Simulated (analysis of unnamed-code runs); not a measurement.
# Gap states of V_Br(2) in a monolayer of BiBr₃

A Br vacancy (V_Br(2)) in a single layer of BiBr₃, cut from the C2/m crystal, in a cell of 32 atoms before the defect (PBE). Dots mark filled levels, one electron each. The number in brackets tells inequivalent sites apart, in the order of the run's input.

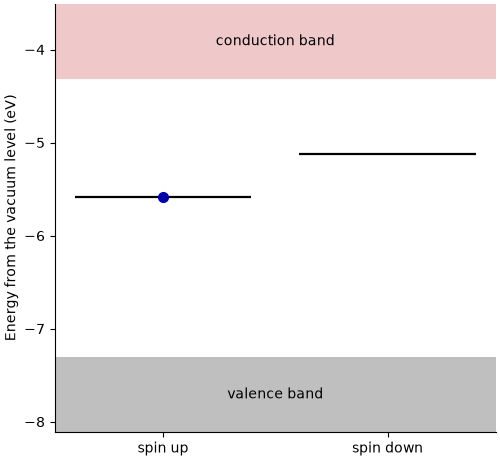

The host's gap runs from 7.31 to 4.31 eV below the vacuum, so it is 3.00 eV wide. Gaps by PBE fall short of measured ones as a rule, and spin–orbit coupling, left out here, shifts the band edges too. More than 0.15 eV from its edges the defect has one filled level, 1.73 eV (spin up) above the valence edge, and one empty one, 2.18 eV (spin down) above the valence edge. With a total moment of 1 μB the two spins have different levels. The neutral defect costs 1.08 eV under Bi-rich and 2.11 eV under Br-rich conditions. Only a total moment of 1 μB was run, so a state with another moment may lie lower. The layer was cut from the bulk crystal; whether it can stand alone isn't tested. These are one-particle levels of the neutral defect at the zone centre; they show where charge could go, not at which Fermi level the charge changes.

Unless a measurement is named, the values are calculated.

Wall times in the study that this comes from, which may hold more runs than are used here (cutoff 420 eV), all on 4 threads of Arm Neoverse V1, shared host:

| run | level | formula | atoms | charge | k-mesh | wall time |
| --- | --- | --- | --- | --- | --- | --- |
| cell relaxation | PBE | BiBr3 | 8 | 0 | 6×6×1 | 1.8 min |
| SCF | PBE | BiBr3 | 32 | 0 | 1×1×1 | 7.6 s |
| relaxation of atoms | PBE | BiBr3 | 32 | 0 | 1×1×1 | 35 s |
| SCF and bands | PBE | BiBr3 | 8 | 0 | 2×2×1 | 38 s |
| relaxation of atoms | PBE, spin-polarised | Bi8Br23 | 31 | 0 | 1×1×1 | 3.1 min |
| relaxation of atoms | PBE | Bi8Br23 | 31 | +1 | 1×1×1 | 80 s |
| SCF | PBE, spin-polarised | Bi8Br23 | 31 | 0 | 1×1×1 | 2.1 min |
| SCF and DOS | PBE | Bi8Br23 | 31 | +1 | 1×1×1 | 60 s |
